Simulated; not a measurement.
# Infrared and Raman spectrum of HfO₂ from first principles

HfO₂ (space group P4₂/nmc, No. 137), with a = 3.605 Å and c = 5.265 Å. Zone-centre modes computed with PBE by linear response, at the computed lattice constants. Each line is drawn with a width of 12 cm⁻¹, chosen for the plot; the lines are those of transverse modes, and the longitudinal ones of polar modes lie higher.

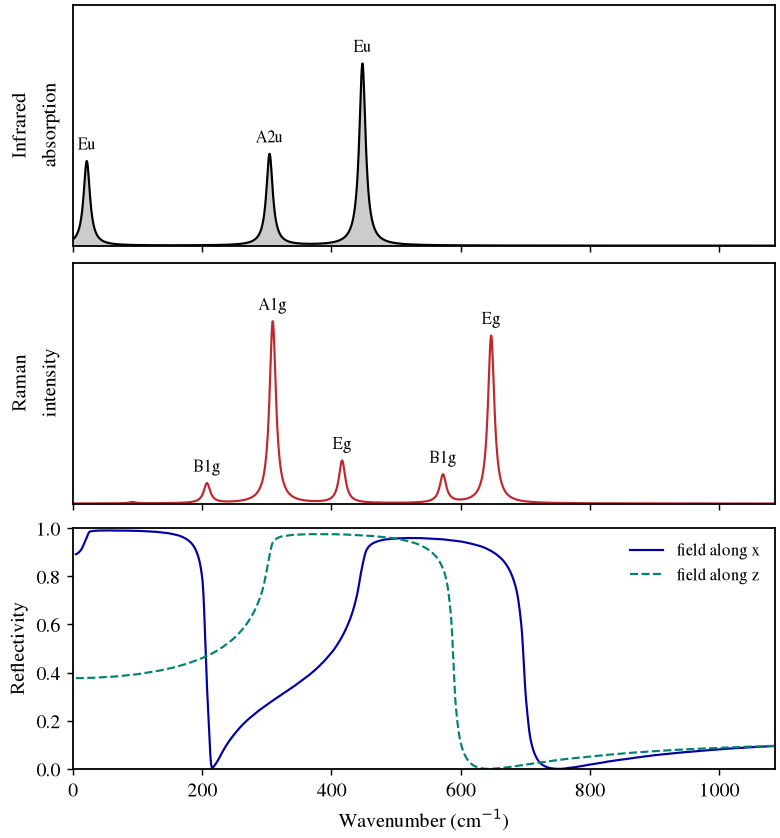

**At which wavenumber is the strongest infrared line?** 448.3 cm⁻¹.

**How many lines does the infrared spectrum show, counting those above 3 % of the strongest?** Three, although there are 15 optical modes at the zone centre.

**Is there a mode that shows in both spectra, and what does that say about the crystal?** No. That fits a crystal with a centre of inversion.

| frequency (cm⁻¹) | modes | symmetry | infrared (strongest = 100) | Raman (strongest = 100) |
| --- | --- | --- | --- | --- |
| 21.9 | 2 | Eu | 46 | 0 |
| 92.5 | 2 | Eg | 0 | 0.8 |
| 207.8 | 1 | B1g | 0 | 11 |
| 304.6 | 1 | A2u | 50 | 0 |
| 309.5 | 1 | A1g | 0 | 100 |
| 416.8 | 2 | Eg | 0 | 23 |
| 448.3 | 2 | Eu | 100 | 0 |
| 572.9 | 1 | B1g | 0 | 15 |
| 626.6 | 1 | B2u | 0 | 0 |
| 647.4 | 2 | Eg | 0 | 92 |

With the field along x more than 80 % of the light is reflected from about 445 to 680 cm⁻¹: the reststrahlen band. The reflectivity treats each mode as an oscillator whose damping is assumed to be 2 % of its frequency.

Pure HfO₂ takes this form only at high temperature.

The run (DFPT phonons and Raman tensors, PBE, HfO2, 6 atoms, k-mesh 8×8×4, cutoff 420 eV) took 3.2 min on 8 threads of Arm Neoverse V2, shared host.
